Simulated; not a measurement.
# CdS: thermal expansion from first principles

Hawleyite (CdS) in the cubic space group F4̄3m, with a = 5.853 Å. Computed with PBE+D3(BJ) phonons from the program in the quasi-harmonic approximation.

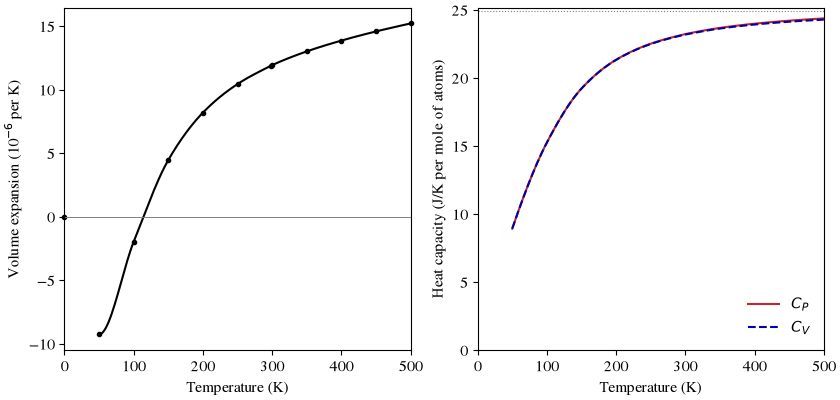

At 300 K the volume grows by 11.9 × 10⁻⁶ per kelvin, which is 4.0 × 10⁻⁶ for a length. Below about 110 K the coefficient is negative: there the crystal contracts as it warms. At 500 K the heat capacity at constant pressure exceeds that at constant volume by 0.09 J/K per mole of atoms. These are quasi-harmonic values: phonons at several volumes, no other anharmonic effects.

The run (DFPT phonons and thermal expansion, PBE+D3(BJ), CdS, 2 atoms, k-mesh 8×8×8, cutoff 487.2 eV, q-mesh 4×4×4) took 6.9 min on 4 threads of Intel Xeon Platinum 8559C (Emerald Rapids), shared host.
